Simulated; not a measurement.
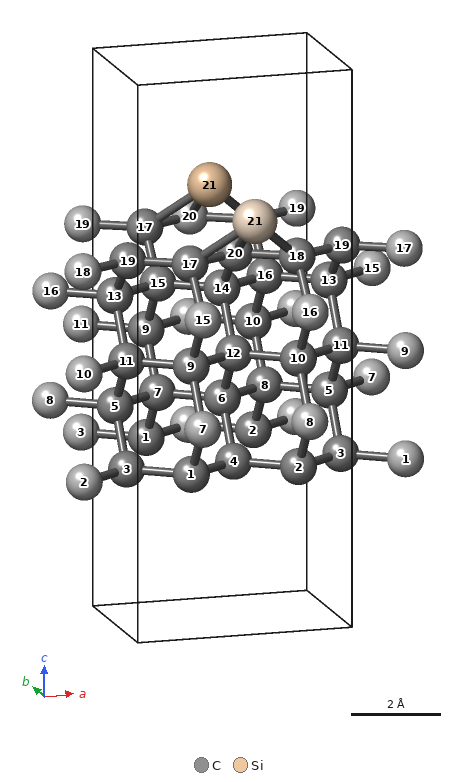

The structure as given in the input (ball-and-stick view of the cell of the calculation, with the vacuum cut short, seen slightly off an axis; neighbours outside the cell are drawn fainter; atoms are numbered from 1 in the order of the input). An atom can appear more than once, as a periodic image.

Run report: SiC20, geometry relaxation (part 1 of 3)

- system: SiC20 (slab, 21 atoms in the cell)
- method: DFT PBE, scalar-relativistic, plane waves, PAW, PAW set soft_1, spin-polarised

The structure derives from an entry of the Crystallography Open Database. The input holds or restrains some coordinates. Forces given for the steps count only the free coordinates. Figures and captions count atoms from 1; the log counts them from 0 in places.

## What the program printed
```
Engine: dft, aarch64-unknown-linux-gnu
Pseudopotentials: kind: paw
Pseudopotential: C, paw, valence charge 4, recommended cutoff 420 eV (normal), [file]
Pseudopotential: Si, paw, valence charge 4, recommended cutoff 420 eV (normal), [file]
Functional definition: PBE
  parameter kappa = 0.804
  parameter beta = 0.06672455060314922
  exchange = pbe_x(kappa = kappa, mu = beta*pi^2/3)
  correlation = pbe_c(beta = beta)
Crystal: 21 atoms, lattice volume = 367.631 Å³
Basis set: ecut = 420 eV, 7175 PW (Γ), exchange–correlation on 72×48×288 points (8 copies of the dense FFT grid, shifted against one another)
Bands: 64, of which v1, the nominal top of the filled ones, is band 42 counted from 1 (41 counted from 0)
Symmetry: 2 space group operations
k-points: 15 of 40 (time reversal used)
Non-local potential: C, projectors of the file, l = 0: 2, l = 1: 2, l = 2: 1
Non-local potential: Si, projectors of the file, l = 0: 2, l = 1: 2, l = 2: 1
PAW form: soft (Blöchl's): semilocal exchange-correlation on the pseudo side does not see the compensation charge
PAW one-centre angular grid: C, 110 points (default); XC on 64 Gauss nodes
PAW one-centre angular grid: Si, 110 points (default); XC on 64 Gauss nodes
Initial density: superposition of atomic densities (neutral atoms: chi_scale 0, normalization atom)
Starting moments: Σ|m| = 2 μB on 1 of 21 sites
Initial wavefunctions: pseudopotential atomic-orbital guess
Functional: x = pbe(κ = 0.804, μ = 0.2195149727645171), c = pbe(β = 0.06672455060314922)
SCF iter   1: F=—  HF=-5644.992777 eV  |F-HF|=—  |Δ(HF+E_count)|=         —  Δρ=4.31e-2 (↑4.31e-2 ↓4.03e-2)  dr2=3.59e1  dr2_m=2.69e-1  M=0.342 μB ∫|m|=0.498 μB  β_m=0.30  ethr=3.10e-3  p=-0.000 e·Å  D=-1.32e-7 V/Å  ΔV_dip=0.00 eV  dr2_dipole=5.25e0  V_vac-E_F(+/−)=8.06/8.06 eV  ⟨swp⟩=8.5  Hψ=11633  notcnv=0  defer=277
efield: sawtooth ramp at fractional position 0.8232 (placed from the atoms, in the widest stretch of the axis that holds none; the zero of the levels goes with the place), width 0.0400; the density the first Hamiltonian is built on has a dipole p = -0.000 e·Å; the dipole correction subtracts the counter field D = -1.32e-7 V/Å, which shifts the + side's vacuum level by +0.00 eV against the − side's; the planar-averaged density in the ramp window peaks in size at 2.4e-7 e/Å³
preconditioner: auto → LDOS  [metal: Δε(μ)=0.005 eV  Ē_g=15.749 eV  σ=0.050 eV  W_gap=0.06  n_scr=48 (ndim 8)  ℏωp=17.7 eV  f_vac=0.550  D(μ)=4.63/eV (n_scr^D=18)]
spin=Collinear: LDOS preconditioning applied to the charge; magnetization (m = ρ↑ − ρ↓) channel mixes plain (no charge-response kernel on spin).
SCF iter   2: F=—  HF=-5640.228309 eV  |F-HF|=—  |Δ(HF+E_count)|=    4.76e0  Δρ=2.85e-2 (↑2.85e-2 ↓2.66e-2)  dr2=1.69e1  dr2_m=1.32e-1  M=0.305 μB ∫|m|=0.468 μB  β_m=0.30  ethr=3.10e-3  p=0.049 e·Å  D=2.41e-2 V/Å  ΔV_dip=-0.49 eV  dr2_dipole=2.47e0  V_vac-E_F(+/−)=7.03/7.52 eV  ⟨swp⟩=3.5  Hψ=3870  notcnv=0  defer=488  κ⁻¹=1.0e0(r=1)
SCF iter   3: F=—  HF=-5637.041393 eV  |F-HF|=—  |Δ(HF+E_count)|=    3.19e0  Δρ=7.71e-3 (↑7.65e-3 ↓7.71e-3)  dr2=1.73e0  dr2_m=8.13e-2  M=0.111 μB ∫|m|=0.435 μB  β_m=0.30  ethr=3.10e-3  p=0.177 e·Å  D=8.71e-2 V/Å  ΔV_dip=-1.78 eV  dr2_dipole=4.97e-1  V_vac-E_F(+/−)=4.62/6.40 eV  ⟨swp⟩=4.8  Hψ=3600  notcnv=0  defer=496  κ⁻¹=1.0e-2(r=2)
SCF iter   4: F=—  HF=-5637.055588 eV  |F-HF|=—  |Δ(HF+E_count)|=   1.42e-2  Δρ=5.90e-3 (↑5.90e-3 ↓5.82e-3)  dr2=7.14e-1  dr2_m=4.95e-2  M=0.035 μB ∫|m|=0.375 μB  β_m=0.30  ethr=2.06e-3  p=0.161 e·Å  D=7.92e-2 V/Å  ΔV_dip=-1.61 eV  dr2_dipole=1.32e-1  V_vac-E_F(+/−)=4.86/6.48 eV  ⟨swp⟩=2.7  Hψ=2225  notcnv=0  defer=484  κ⁻¹=4.7e-3(r=3)
SCF iter   5: F=—  HF=-5637.088210 eV  |F-HF|=—  |Δ(HF+E_count)|=   3.26e-2  Δρ=3.56e-3 (↑3.40e-3 ↓3.56e-3)  dr2=1.56e-1  dr2_m=2.81e-2  M=0.027 μB ∫|m|=0.316 μB  β_m=0.30  ethr=8.49e-4  p=0.147 e·Å  D=7.22e-2 V/Å  ΔV_dip=-1.47 eV  dr2_dipole=3.62e-2  V_vac-E_F(+/−)=4.94/6.42 eV  ⟨swp⟩=3.0  Hψ=2853  notcnv=0  defer=485  κ⁻¹=4.8e-4(r=4)
SCF iter   6: F=—  HF=-5637.112591 eV  |F-HF|=—  |Δ(HF+E_count)|=   2.44e-2  Δρ=2.56e-3 (↑2.19e-3 ↓2.56e-3)  dr2=5.29e-2  dr2_m=1.62e-2  M=0.014 μB ∫|m|=0.278 μB  β_m=0.30  ethr=1.86e-4  p=0.140 e·Å  D=6.87e-2 V/Å  ΔV_dip=-1.40 eV  dr2_dipole=2.15e-2  V_vac-E_F(+/−)=4.90/6.30 eV  ⟨swp⟩=2.9  Hψ=2424  notcnv=0  defer=483  κ⁻¹=2.3e-4(r=5)
SCF iter   7: F=—  HF=-5637.126170 eV  |F-HF|=—  |Δ(HF+E_count)|=   1.36e-2  Δρ=1.84e-3 (↑1.68e-3 ↓1.84e-3)  dr2=7.06e-3  dr2_m=9.73e-3  M=0.008 μB ∫|m|=0.252 μB  β_m=0.31  ethr=6.30e-5  p=0.123 e·Å  D=6.06e-2 V/Å  ΔV_dip=-1.24 eV  dr2_dipole=1.89e-3  V_vac-E_F(+/−)=4.93/6.17 eV  ⟨swp⟩=2.8  Hψ=2943  notcnv=0  defer=485
Mixer restart at iter 7: flushing history
spin-set hold released at iteration 7 (site moments contracting): the magnetisation degrees of freedom join the quasi-Newton model from the next iteration; the mixer history was flushed
SCF iter   8: F=—  HF=-5637.135958 eV  |F-HF|=—  |Δ(HF+E_count)|=   9.79e-3  Δρ=1.42e-3 (↑1.31e-3 ↓1.42e-3)  dr2=4.39e-3  dr2_m=5.92e-3  M=-0.002 μB ∫|m|=0.243 μB  β_m=0.65  ethr=8.40e-6  p=0.122 e·Å  D=5.98e-2 V/Å  ΔV_dip=-1.22 eV  dr2_dipole=1.48e-3  V_vac-E_F(+/−)=4.93/6.15 eV  ⟨swp⟩=2.5  Hψ=2356  notcnv=0  defer=485
density mixer auto → msr1: a metal under ldos (density of states about μ 0.88 of a free-electron gas's, 48 screened modes)
SCF iter   9: F=—  HF=-5637.152771 eV  |F-HF|=—  |Δ(HF+E_count)|=   1.68e-2  Δρ=8.96e-4 (↑8.96e-4 ↓8.28e-4)  dr2=5.11e-4  dr2_m=2.45e-3  M=-0.028 μB ∫|m|=0.311 μB  β_m=0.82  ethr=5.23e-6  p=0.114 e·Å  D=5.59e-2 V/Å  ΔV_dip=-1.14 eV  dr2_dipole=4.97e-5  V_vac-E_F(+/−)=4.94/6.08 eV  ⟨swp⟩=3.1  Hψ=3280  notcnv=0  defer=485
SCF iter  10: F=—  HF=-5637.158490 eV  |F-HF|=—  |Δ(HF+E_count)|=   5.72e-3  Δρ=1.39e-3 (↑1.32e-3 ↓1.39e-3)  dr2=7.06e-4  dr2_m=6.13e-3  M=-0.031 μB ∫|m|=0.455 μB  β_m=0.59  ethr=6.08e-7  p=0.112 e·Å  D=5.53e-2 V/Å  ΔV_dip=-1.13 eV  dr2_dipole=4.31e-5  V_vac-E_F(+/−)=4.94/6.07 eV  ⟨swp⟩=3.5  Hψ=4049  notcnv=0  defer=485  recentre
SCF iter  11: F=-5637.177887 eV  HF=-5637.167009 eV  |F-HF|=1.09e-2  |Δ(HF+E_count)|=   8.52e-3  Δρ=1.92e-3 (↑1.70e-3 ↓1.92e-3)  dr2=1.73e-3  dr2_m=1.09e-2  M=-0.034 μB ∫|m|=0.607 μB  β_m=0.26  ethr=6.08e-7  p=0.112 e·Å  D=5.52e-2 V/Å  ΔV_dip=-1.12 eV  dr2_dipole=3.41e-5  V_vac-E_F(+/−)=4.95/6.07 eV  ⟨swp⟩=3.6  Hψ=3606  notcnv=0  defer=485
SCF iter  12: F=-5637.217377 eV  HF=-5637.190184 eV  |F-HF|=2.72e-2  |Δ(HF+E_count)|=   2.32e-2  Δρ=2.84e-3 (↑2.61e-3 ↓2.84e-3)  dr2=1.22e-3  dr2_m=2.49e-2  M=-0.040 μB ∫|m|=0.915 μB  β_m=0.33  ethr=6.08e-7  p=0.112 e·Å  D=5.51e-2 V/Å  ΔV_dip=-1.12 eV  dr2_dipole=4.25e-5  V_vac-E_F(+/−)=4.94/6.07 eV  ⟨swp⟩=3.5  Hψ=3816  notcnv=0  defer=485
SCF iter  13: F=-5637.292665 eV  HF=-5637.259529 eV  |F-HF|=3.31e-2  |Δ(HF+E_count)|=   6.93e-2  Δρ=3.95e-3 (↑3.95e-3 ↓3.30e-3)  dr2=1.39e-2  dr2_m=4.40e-2  M=-0.003 μB ∫|m|=1.409 μB  β_m=0.37  ethr=6.08e-7  p=0.112 e·Å  D=5.50e-2 V/Å  ΔV_dip=-1.12 eV  dr2_dipole=4.91e-3  V_vac-E_F(+/−)=4.90/6.03 eV  ⟨swp⟩=4.0  Hψ=4304  notcnv=0  defer=485
SCF iter  14: F=-5637.336911 eV  HF=-5637.399258 eV  |F-HF|=6.23e-2  |Δ(HF+E_count)|=   1.40e-1  Δρ=3.25e-3 (↑3.25e-3 ↓2.40e-3)  dr2=6.79e-2  dr2_m=2.53e-2  M=-0.000 μB ∫|m|=2.033 μB  β_m=0.85  ethr=6.08e-7  p=0.111 e·Å  D=5.45e-2 V/Å  ΔV_dip=-1.11 eV  dr2_dipole=2.84e-2  V_vac-E_F(+/−)=4.79/5.90 eV  ⟨swp⟩=5.4  Hψ=5410  notcnv=0  defer=485
SCF iter  15: F=-5637.178433 eV  HF=-5637.168826 eV  |F-HF|=9.61e-3  |Δ(HF+E_count)|=   2.30e-1  Δρ=2.03e-3 (↑2.03e-3 ↓1.67e-3)  dr2=2.79e-3  dr2_m=1.14e-2  M=-0.035 μB ∫|m|=0.630 μB  β_m=0.85  ethr=6.08e-7  p=0.109 e·Å  D=5.36e-2 V/Å  ΔV_dip=-1.09 eV  dr2_dipole=9.48e-4  V_vac-E_F(+/−)=4.96/6.05 eV  ⟨swp⟩=5.8  Hψ=6444  notcnv=0  defer=488  recentre
SCF iter  16: F=-5635.544651 eV  HF=-5637.221160 eV  |F-HF|=1.68e0  |Δ(HF+E_count)|=   5.23e-2  Δρ=5.78e-3 (↑5.78e-3 ↓3.80e-3)  dr2=1.28e0  dr2_m=1.67e-2  M=-0.266 μB ∫|m|=0.753 μB  β_m=0.85  ethr=6.08e-7  p=0.062 e·Å  D=3.06e-2 V/Å  ΔV_dip=-0.62 eV  dr2_dipole=5.08e-1  V_vac-E_F(+/−)=5.05/5.67 eV  ⟨swp⟩=5.4  Hψ=5843  notcnv=0  defer=489  recentre
SCF iter  17: F=-5637.259520 eV  HF=-5637.219658 eV  |F-HF|=3.99e-2  |Δ(HF+E_count)|=   1.50e-3  Δρ=3.67e-3 (↑3.67e-3 ↓2.99e-3)  dr2=3.56e-3  dr2_m=3.72e-2  M=-0.020 μB ∫|m|=1.178 μB  β_m=0.20  ethr=6.08e-7  p=0.106 e·Å  D=5.23e-2 V/Å  ΔV_dip=-1.07 eV  dr2_dipole=4.69e-4  V_vac-E_F(+/−)=4.95/6.01 eV  ⟨swp⟩=5.4  Hψ=6077  notcnv=0  defer=487  recentre
SCF iter  18: F=-5637.342030 eV  HF=-5637.455823 eV  |F-HF|=1.14e-1  |Δ(HF+E_count)|=   2.36e-1  Δρ=1.95e-3 (↑1.95e-3 ↓1.62e-3)  dr2=8.97e-2  dr2_m=8.56e-3  M=-0.000 μB ∫|m|=2.347 μB  β_m=0.57  ethr=6.08e-7  p=0.106 e·Å  D=5.23e-2 V/Å  ΔV_dip=-1.07 eV  dr2_dipole=3.86e-2  V_vac-E_F(+/−)=4.76/5.82 eV  ⟨swp⟩=5.5  Hψ=6411  notcnv=0  defer=486
SCF iter  19: F=-5637.425896 eV  HF=-5637.432102 eV  |F-HF|=6.21e-3  |Δ(HF+E_count)|=   2.37e-2  Δρ=1.88e-3 (↑1.88e-3 ↓1.84e-3)  dr2=1.51e-2  dr2_m=1.13e-2  M=-0.000 μB ∫|m|=2.249 μB  β_m=0.51  ethr=6.08e-7  p=0.090 e·Å  D=4.41e-2 V/Å  ΔV_dip=-0.90 eV  dr2_dipole=6.66e-3  V_vac-E_F(+/−)=4.79/5.69 eV  ⟨swp⟩=4.0  Hψ=4484  notcnv=0  defer=485
SCF iter  20: F=-5637.438488 eV  HF=-5637.438891 eV  |F-HF|=4.03e-4  |Δ(HF+E_count)|=   6.79e-3  Δρ=1.66e-3 (↑1.66e-3 ↓1.62e-3)  dr2=8.89e-3  dr2_m=8.80e-3  M=-0.000 μB ∫|m|=2.299 μB  β_m=0.76  ethr=6.08e-7  p=0.086 e·Å  D=4.22e-2 V/Å  ΔV_dip=-0.86 eV  dr2_dipole=3.88e-3  V_vac-E_F(+/−)=4.79/5.65 eV  ⟨swp⟩=3.0  Hψ=2911  notcnv=0  defer=485
SCF iter  21: F=-5637.445951 eV  HF=-5637.441636 eV  |F-HF|=4.32e-3  |Δ(HF+E_count)|=   2.74e-3  Δρ=1.54e-3 (↑1.54e-3 ↓1.53e-3)  dr2=4.47e-3  dr2_m=7.80e-3  M=-0.000 μB ∫|m|=2.320 μB  β_m=0.88  ethr=6.08e-7  p=0.083 e·Å  D=4.10e-2 V/Å  ΔV_dip=-0.83 eV  dr2_dipole=1.91e-3  V_vac-E_F(+/−)=4.80/5.63 eV  ⟨swp⟩=2.0  Hψ=2494  notcnv=0  defer=485
SCF iter  22: F=-5637.450980 eV  HF=-5637.444617 eV  |F-HF|=6.36e-3  |Δ(HF+E_count)|=   2.98e-3  Δρ=1.43e-3 (↑1.43e-3 ↓1.42e-3)  dr2=1.91e-3  dr2_m=6.79e-3  M=-0.000 μB ∫|m|=2.342 μB  β_m=0.13  ethr=6.08e-7  p=0.081 e·Å  D=3.97e-2 V/Å  ΔV_dip=-0.81 eV  dr2_dipole=7.53e-4  V_vac-E_F(+/−)=4.81/5.62 eV  ⟨swp⟩=2.1  Hψ=2530  notcnv=0  defer=485
SCF iter  23: F=-5637.445972 eV  HF=-5637.452159 eV  |F-HF|=6.19e-3  |Δ(HF+E_count)|=   7.54e-3  Δρ=1.19e-3 (↑1.19e-3 ↓1.18e-3)  dr2=8.95e-3  dr2_m=4.53e-3  M=0.000 μB ∫|m|=2.398 μB  β_m=0.17  ethr=6.08e-7  p=0.083 e·Å  D=4.07e-2 V/Å  ΔV_dip=-0.83 eV  dr2_dipole=3.95e-3  V_vac-E_F(+/−)=4.78/5.61 eV  ⟨swp⟩=3.5  Hψ=3389  notcnv=0  defer=485  recentre
SCF iter  24: F=-5637.456950 eV  HF=-5637.451273 eV  |F-HF|=5.68e-3  |Δ(HF+E_count)|=   8.85e-4  Δρ=1.16e-3 (↑1.16e-3 ↓1.15e-3)  dr2=1.92e-4  dr2_m=4.44e-3  M=-0.000 μB ∫|m|=2.396 μB  β_m=0.24  ethr=6.08e-7  p=0.076 e·Å  D=3.73e-2 V/Å  ΔV_dip=-0.76 eV  dr2_dipole=1.10e-6  V_vac-E_F(+/−)=4.81/5.57 eV  ⟨swp⟩=3.5  Hψ=3520  notcnv=0  defer=485
SCF iter  25: F=-5637.462284 eV  HF=-5637.460740 eV  |F-HF|=1.54e-3  |Δ(HF+E_count)|=   9.47e-3  Δρ=6.03e-4 (↑6.03e-4 ↓5.98e-4)  dr2=6.40e-5  dr2_m=1.20e-3  M=0.000 μB ∫|m|=2.500 μB  β_m=0.41  ethr=2.29e-7  p=0.072 e·Å  D=3.54e-2 V/Å  ΔV_dip=-0.72 eV  dr2_dipole=8.87e-6  V_vac-E_F(+/−)=4.80/5.52 eV  ⟨swp⟩=4.0  Hψ=4068  notcnv=0  defer=485
SCF iter  26: F=-5637.464035 eV  HF=-5637.464019 eV  |F-HF|=1.62e-5  |Δ(HF+E_count)|=   3.28e-3  Δρ=6.14e-5 (↑6.14e-5 ↓5.50e-5)  dr2=4.99e-6  dr2_m=1.06e-5  M=0.000 μB ∫|m|=2.606 μB  β_m=0.71  ethr=1.86e-8  p=0.067 e·Å  D=3.29e-2 V/Å  ΔV_dip=-0.67 eV  dr2_dipole=1.82e-6  V_vac-E_F(+/−)=4.79/5.46 eV  ⟨swp⟩=37.6  Hψ=32842  notcnv=0
SCF iter  27: F=-5637.464052 eV  HF=-5637.464049 eV  |F-HF|=2.73e-6  |Δ(HF+E_count)|=   3.05e-5  Δρ=2.16e-5 (↑2.00e-5 ↓2.16e-5)  dr2=8.44e-7  dr2_m=1.31e-6  M=0.000 μB ∫|m|=2.598 μB  β_m=0.85  ethr=5.94e-9  p=0.067 e·Å  D=3.29e-2 V/Å  ΔV_dip=-0.67 eV  dr2_dipole=9.57e-8  V_vac-E_F(+/−)=4.79/5.46 eV  ⟨swp⟩=22.1  Hψ=20947  notcnv=0
SCF iter  28: F=-5637.464053 eV  HF=-5637.464053 eV  |F-HF|=5.86e-7  |Δ(HF+E_count)|=   3.93e-6  Δρ=9.91e-6 (↑9.91e-6 ↓8.96e-6)  dr2=1.02e-6  dr2_m=2.07e-7  M=0.000 μB ∫|m|=2.598 μB  ethr=1.00e-9  p=0.067 e·Å  D=3.29e-2 V/Å  ΔV_dip=-0.67 eV  dr2_dipole=3.00e-8  V_vac-E_F(+/−)=4.79/5.46 eV  ⟨swp⟩=20.1  Hψ=18998  notcnv=0
at 6 of the mixer's solves, the last at iteration 17, it left a direction of its history that read negative out of its fit and stepped the other way along it
SCF 1 converged in 28 iterations: F = -5637.464053 eV  dr2 = 1.02e-6
  greatest PAW one-centre occupation: 0.697 electrons in one spin orbital (limit 2), on the Si atom at site 20 (counted from 0), in its partial waves of l = 0
relax step   1: F+E_penalty+E_count = -5637.46405275 eV  Δ(F+E_penalty+E_count) = +0.000e0 eV  max|allowed force component| = 4.663e0 eV/Å  Δτ_max = 0.0000 Å  (28 SCF iters, dr2 threshold 1.56e-5 eV, accepted)
Initial density: handed on by an earlier stage of this run
Starting moments: Σ|m| = 2 μB on 1 of 21 sites; this step starts from the density that it was given
Initial wavefunctions: those handed on with the density
iter 1 solved again at ethr=2.58e-5 eV; its pass at ethr=3.10e-3 eV (dr2=2.17e-2 eV) is discarded
```

The PBE relaxation behind this (21 atoms in its input) took 8.7 min (wall time) on 2 threads of Arm Neoverse V1, with a peak memory of 0.86 GiB. The command was `dft run input.yaml --threads 2 --pin off --max-ram 6144MiB --backend cpu --events-out ev --progress --plain --runs-dir out`. The host was shared, so the time is rough. The program was a development build.
